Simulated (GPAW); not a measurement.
# O K edges of MnH2O2, SiO2 and YBrO

How do the cations around the absorber shape the O K edge?

Each spectrum comes from a core-hole supercell calculation (GPAW, LDA (with +U on some cations), full core hole (charged cell), supercells with 5.0 to 7.7 Å between holes, Gaussian full width 0.9 eV up to 4 eV, rising linearly to 3.5 eV at 25 eV). Logs are left out.

## Step 1: The absorbers

| crystal | absorber's surroundings | own zero (eV) | rising edge (eV) | first and strongest maxima up to 24 eV above its own zero, eV (height) |
| --- | --- | --- | --- | --- |
| MnH2O2 (Cm) | 1 H at 0.97 Å and 3 Mn at 2.19 Å (distorted tetrahedral, site symmetry m) | 526.5 | 528.0 | 3.6 eV (2.25), 5.3 eV (2.83), 13.1 eV (0.72) and 21.5 eV (1.04) |
| SiO2 (I-42d) | 2 Si at 1.62 Å (bent, 138°, site symmetry 2) | 528.9 | 530.7 | 3.7 eV (3.03), 8.0 eV (1.14) and 22.7 eV (0.85) |
| YBrO (P4/nmm) | 4 Y at 2.23 Å (distorted tetrahedral, site symmetry -4m2) | 527.2 | 527.1 | 2.5 eV (3.01), 5.4 eV (0.75), 8.4 eV (1.24) and 13.7 eV (0.92) |

The rising edge is the photon energy at which the scaled intensity first reaches 0.6 (total-energy differences plus the lowest empty eigenvalue of the charged cell, less 8.8 eV, the free-atom term for the hole's spin; none where the hole was spin-polarised); it carries a common error. In the free atom LDA prices this hole about 4 eV below PBE, which is itself good to a few eV.

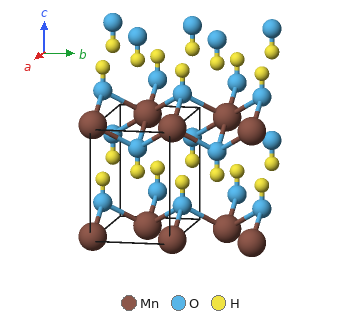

MnH2O2 (Cm) (manganese brown, oxygen blue, hydrogen yellow). 1×2×2 conventional cells are drawn. Some periodic images of atoms are drawn too.

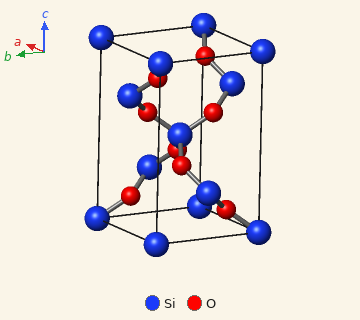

SiO2 (I-42d) (silicon blue, oxygen red). Bonds to atoms that aren't drawn are left out. Some periodic images of atoms are drawn too.

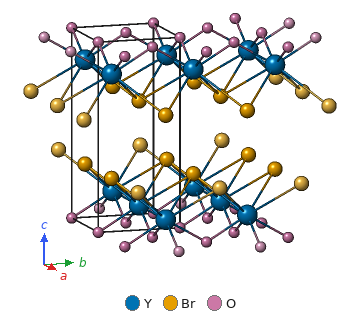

YBrO (P4/nmm) (yttrium blue, bromine orange, oxygen pink). 2×2×1 cells are drawn. Some periodic images of atoms are drawn too.

## Step 2: The spectra

Energy from 526.5 eV, the lowest zero; each curve has a mean of 1 over its first 20 eV:

| E (eV) | MnH2O2 | SiO2 | YBrO |
| --- | --- | --- | --- |
| -2.0 | 0.00 | 0.00 | 0.00 |
| -0.5 | 0.00 | 0.00 | 0.00 |
| 1.0 | 0.23 | 0.00 | 1.39 |
| 2.5 | 0.92 | 0.04 | 1.87 |
| 4.0 | 1.84 | 0.53 | 1.31 |
| 5.5 | 2.73 | 2.94 | 0.56 |
| 7.0 | 1.61 | 2.72 | 0.63 |
| 8.5 | 1.04 | 1.22 | 1.10 |
| 10.0 | 0.79 | 1.07 | 1.16 |
| 11.5 | 0.63 | 0.85 | 0.81 |
| 13.0 | 0.71 | 0.66 | 0.71 |
| 14.5 | 0.53 | 0.51 | 0.92 |
| 16.0 | 0.50 | 0.56 | 0.86 |
| 17.5 | 0.71 | 0.62 | 0.77 |
| 19.0 | 0.86 | 0.63 | 0.59 |
| 20.5 | 1.00 | 0.63 | 0.65 |
| 22.0 | 1.03 | 0.74 | 0.69 |
| 23.5 | 0.93 | 0.82 | 0.68 |
| 25.0 | 0.85 | 0.85 | 0.72 |
| 26.5 | 0.83 | 0.83 | 0.74 |
| 28.0 | 0.76 | 0.78 | 0.81 |
| 29.5 | 0.66 | 0.80 | 0.92 |
| 31.0 | 0.68 | 0.81 | 0.96 |

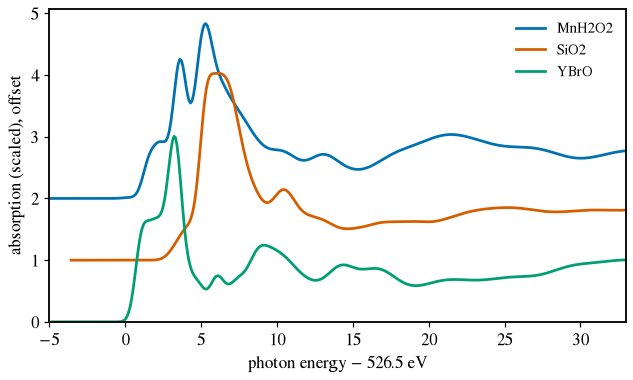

The O K edges.

## Step 3: Reading

After the best relative shift (up to 4 eV allowed) the most alike pair, SiO2 (I-42d) and MnH2O2 (Cm), differs by 28 % r.m.s., the least alike, YBrO (P4/nmm) and MnH2O2 (Cm), by 41 %. Between 0 and 20 eV on the axis shown, these two part most near 5.2 eV, where MnH2O2 (Cm) is higher by 2.3. The rising edges span 3.6 eV, lowest for YBrO (P4/nmm). For MnH2O2 (Cm): a K edge sees empty p states; the first features are O p mixed into the empty d states of the Mn neighbours, and the broad ones above probably into the cations' higher empty bands. For SiO2 (I-42d): a K edge sees empty p states on the absorber. For YBrO (P4/nmm): a K edge sees empty p states; the first features are O p mixed into the empty d states of the Y neighbours, and the broad ones above probably into the cations' higher empty bands.

The hole lies in one spin channel, while the script sums the empty states of both and takes the lower zero; where the two channels are split, this blurs and shifts the curve. The spins start ferromagnetically in a simple order, which needn't be the measured one; gap and edge can depend on it. Lifetime broadening is put in by hand, and intensities beyond about 20 eV depend on it. Meshes are coarse enough for small ripples in MnH2O2 (Cm), SiO2 (I-42d) and YBrO (P4/nmm). Some cells keep the holes under 6.5 Å apart, so shapes are probably not fully converged. MnH2O2 (Cm) has several inequivalent sites of the absorber; only the listed one is shown, while a measurement adds them all. The structures are entries of the Crystallography Open Database and the Materials Project (computed), used as given.

Measured cost of this study's runs, whether or not they are used above (GPAW, cutoff 500 eV), on shared hosts:

| run | level | formula | atoms | k-mesh | spectrum's k-mesh | empty bands | core hole | hardware | runs | wall time |
| --- | --- | --- | --- | --- | --- | --- | --- | --- | --- | --- |
| SCF | LDA | YBrO | 6 | 7×7×3 | – | – | – | 4 MPI ranks of Arm Neoverse V2 | 1 | 10 s |
| SCF | LDA | YBrO | 24 | 2×2×2 | – | – | – | 4 MPI ranks of Arm Neoverse V2 | 1 | 2.3 min |
| core-level spectrum | LDA | YBrO | 24 | 2×2×2 | 2×2×2 | 345 | FCH | 4 MPI ranks of Arm Neoverse V2 | 1 | 13 min |
| SCF | LDA | YBrO | 12 | 3×3×3 | – | – | – | 4 MPI ranks of Arm Neoverse V2 | 1 | 47 s |
| SCF | LDA | SiO2 | 6 | 7×7×7 | – | – | – | 4 MPI ranks of Arm Neoverse V2 | 1 | 44 s |
| SCF | LDA | SiO2 | 12 | 4×4×3 | – | – | – | 4 MPI ranks of Arm Neoverse V2 | 5 | 26 to 30 s each |
| core-level spectrum | LDA | SiO2 | 12 | 4×4×3 | 5×5×4 | 103 | FCH | 4 MPI ranks of Arm Neoverse V2 | 1 | 2.6 min |
| SCF | LDA+U, spin-polarised | MnH2O2 | 5 | 9×9×6 | – | – | – | 4 MPI ranks of Intel Xeon Platinum 8488C (Sapphire Rapids) | 1 | 32 s |
| SCF | LDA+U, spin-polarised | MnH2O2 | 15 | 3×3×3 | – | – | – | 4 MPI ranks of Intel Xeon Platinum 8488C (Sapphire Rapids) | 1 | 38 s |
| core-level spectrum | LDA+U, spin-polarised | MnH2O2 | 15 | 3×3×3 | 3×3×3 | 97 | FCH | 4 MPI ranks of Intel Xeon Platinum 8488C (Sapphire Rapids) | 1 | 84 s |

[Hosts, paths, dates, database ids (printed as entryN), source tags and the programs' standing remarks are cut or masked in the printed files.]
